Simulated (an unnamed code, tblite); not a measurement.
# The cluster Zn₁₀O₁₀: spin-state energies by level

Aim: set other spin states of the cluster Zn₁₀O₁₀ against its singlet, on many levels of theory.

Computed with the unnamed code, Gaussian basis. Level: as each input shows.

Levels to be run: triplet, at the geometry of the singlet (GFN1-xTB, GFN2-xTB, PBE0-D4/def2-SVP, PBE-D4/def2-SVP); the singlet's energies come from earlier runs.

**1. The geometry**

The singlet was relaxed beforehand with PBE-D4/def2-SVP.

20 atoms, charge 0, spin multiplicity 1.

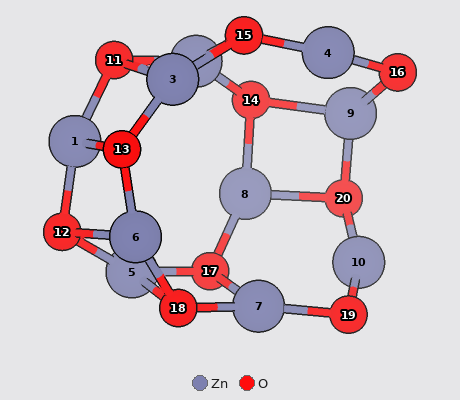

The structure; zinc blue, oxygen red; atoms are numbered from 1 in the order of the file.

**2. Triplet at the fixed geometry, GFN1-xTB**

Tight binding, by tblite at 300 K electronic temperature and without a spin-polarisation term:

```python
tblite.interface.Calculator('GFN1-xTB', numbers, positions, charge=0, uhf=2).singlepoint()
```

Energy -1489.3934 eV.

**3. Triplet at the fixed geometry, GFN2-xTB**

Tight binding, by tblite at 300 K electronic temperature and without a spin-polarisation term:

```python
tblite.interface.Calculator('GFN2-xTB', numbers, positions, charge=0, uhf=2).singlepoint()
```

Energy -1261.5266 eV.

**4. Triplet at the fixed geometry, PBE0-D4/def2-SVP**

The input, in.yaml:

```yaml
crystal:
  periodic: [false, false, false]
  atoms:
    - {symbol: Zn, position_ang: [-2.191094, -2.167456, -0.862745]}
    - {symbol: Zn, position_ang: [-1.969024, 1.023182, -0.923332]}
    - {symbol: Zn, position_ang: [-2.699780, -0.467436, 1.146944]}
    - {symbol: Zn, position_ang: [-1.251987, 2.641880, 1.448972]}
    - {symbol: Zn, position_ang: [0.873840, -2.391856, -1.139558]}
    - {symbol: Zn, position_ang: [-0.462906, -2.848870, 1.065938]}
    - {symbol: Zn, position_ang: [2.409027, -1.161659, 0.797619]}
    - {symbol: Zn, position_ang: [1.182638, 0.816420, -1.641598]}
    - {symbol: Zn, position_ang: [0.713334, 3.141749, -0.341259]}
    - {symbol: Zn, position_ang: [3.145048, 1.430790, 0.265133]}
    - {symbol: O, position_ang: [-3.051579, -0.517572, -0.918342]}
    - {symbol: O, position_ang: [-0.749088, -3.319102, -1.034024]}
    - {symbol: O, position_ang: [-2.216266, -2.255603, 1.306652]}
    - {symbol: O, position_ang: [-0.406040, 1.863828, -1.464323]}
    - {symbol: O, position_ang: [-2.495064, 1.395986, 1.057147]}
    - {symbol: O, position_ang: [0.058446, 3.827349, 1.246559]}
    - {symbol: O, position_ang: [1.920662, -0.846273, -1.272931]}
    - {symbol: O, position_ang: [1.383167, -2.723471, 0.851161]}
    - {symbol: O, position_ang: [3.474517, 0.170758, 1.476790]}
    - {symbol: O, position_ang: [2.332151, 2.387366, -1.064802]}
basis:
  gaussian: {orbitals: def2-SVP, fitting: {mean_field: def2-universal-jkfit}}
magnetization: {spin_polarized: true, initial_magnetization: 2}
hamiltonian: {xc: pbe0, dispersion: d4}
scf: {omitted_lower_state_checks: [starts]}
output: {orbitals: {seedname: orbitals}}
```

The run is started by

```sh
dft run in.yaml --threads 2 --pin off --events-out ev --progress --plain --max-ram 32768MiB --backend cuda --devices 0, --max-vram 18GiB
```

The log of the run:

```text
Functional definition: PBE0
  name "PBE0"
  cite "Adamo & Barone, J. Chem. Phys. 110, 6158 (1999) doi:10.1063/1.478522"
  cite "Perdew, Burke & Ernzerhof, Phys. Rev. Lett. 77, 3865 (1996) doi:10.1103/PhysRevLett.77.3865"
  parent pbe
  parameter a = 0.25
  parameter kappa = 0.804
  parameter beta = 0.06672455060314922
  exchange = (1 - a)*pbe_x(kappa = kappa, mu = beta*pi^2/3) + a*exact_x
  correlation = pbe_c(beta = beta)
these checks for a lower state are left out or cut short: starts
3410 factors; integrals over basis functions are off by at most 8.9e-2 eV
mean field evaluation 1: about -504437.8564 eV, gradient 1.4e2 eV
mean field evaluation 2: about -504135.4288 eV, gradient 2.9e2 eV
mean field evaluation 4: about -504489.8859 eV, gradient 5.2e1 eV
mean field evaluation 8: about -504503.0602 eV, gradient 4.2e0 eV
mean field evaluation 16: about -504503.1658 eV, gradient 7.0e-1 eV
mean field -504503.17615762 eV, -18540.1497592576 hartree, gradient 7.1e-6 eV, S^2 2.008876; 0 other end points of the search recorded, 0 dependent functions left out
reference -504503.17622375 eV, -18540.1497616877 hartree; 191, 189 occupied and 259, 261 virtual orbitals, 3410 factors
Total energy: -504504.40057137 eV, -18540.1947556329 hartree
Checks for a lower state left out: starts
```

It took 41 s on 1 × H100 (card shared with other runs) with 2 threads of AMD EPYC 7R13, shared host; peak host memory 1.1 GiB.

Report: HOMO -4.01 eV, LUMO -6.04 eV (over both spins; with the spin held, an empty level of the minority spin lies below the top filled one); ⟨S²⟩ 2.009 (pure: 2.00).

**5. Triplet at the fixed geometry, PBE-D4/def2-SVP**

start.molden holds the orbitals of an earlier run on this state, given as this run's starting guess.

in.yaml, as its differences from that of step 4:

```diff
@@ -24,5 +24,5 @@
 basis:
-  gaussian: {orbitals: def2-SVP, fitting: {mean_field: def2-universal-jkfit}}
+  gaussian: {orbitals: def2-SVP, fitting: {mean_field: def2-universal-jkfit}, initial_orbitals: start.molden}
 magnetization: {spin_polarized: true, initial_magnetization: 2}
-hamiltonian: {xc: pbe0, dispersion: d4}
+hamiltonian: {xc: pbe, dispersion: d4}
 scf: {omitted_lower_state_checks: [starts]}
```

The command is unchanged.

The log of the run:

```text
Functional definition: PBE
  name "PBE"
  cite "Perdew, Burke & Ernzerhof, Phys. Rev. Lett. 77, 3865 (1996) doi:10.1103/PhysRevLett.77.3865"
  parent pbe
  parameter kappa = 0.804
  parameter beta = 0.06672455060314922
  exchange = pbe_x(kappa = kappa, mu = beta*pi^2/3)
  correlation = pbe_c(beta = beta)
these checks for a lower state are left out or cut short: starts
3410 factors; integrals over basis functions are off by at most 8.9e-2 eV
mean field evaluation 1: about -504496.9855 eV, gradient 1.2e1 eV
mean field evaluation 2: about -504498.2505 eV, gradient 3.7e0 eV
mean field evaluation 4: about -504497.6034 eV, gradient 1.3e1 eV
mean field evaluation 8: about -504498.6085 eV, gradient 1.0e0 eV
mean field evaluation 16: about -504498.6152 eV, gradient 1.2e-3 eV
mean field -504498.61523516 eV, -18539.9821484488 hartree, gradient 1.5e-6 eV, S^2 2.002388; 0 other end points of the search recorded, 0 dependent functions left out
reference -504498.61531925 eV, -18539.9821515391 hartree; 191, 189 occupied and 259, 261 virtual orbitals, 3410 factors
Total energy: -504499.99113183 eV, -18540.0327117188 hartree
Checks for a lower state left out: starts
```

It took 21 s on 1 × H100 (card shared with other runs) with 2 threads of AMD EPYC 7R13, shared host; peak host memory 1.1 GiB.

From the report: HOMO -3.56 eV, LUMO -5.92 eV (over both spins; with the spin held, an empty level of the minority spin lies below the top filled one); ⟨S²⟩ 2.002 (pure: 2.00).

**6. Triplet less singlet, vertical**

The singlet's energies are those of its earlier runs, whose logs aren't repeated here.

```
           level  triplet less singlet, vertical (eV)     time
        GFN1-xTB                               +2.933        -
        GFN2-xTB                               +1.863        -
 PBE-D4/def2-SVP                               +2.349     26 s
PBE0-D4/def2-SVP                               +3.509     49 s
```

Times add the two runs. Tight binding without a spin term can't rank spin states.

**7. Outcome**

```
                                               quantity                                   value
triplet less singlet, vertical, functionals in def2-SVP  +2.349 (PBE-D4) to +3.509 eV (PBE0-D4)
```

**Reading.** All functionals put the triplet above the singlet, over a spread of 1.160 eV. The checks for a lower triplet were left out, so another state of that spin may lie lower. These are electronic energies, without zero-point motion, entropy or surroundings.
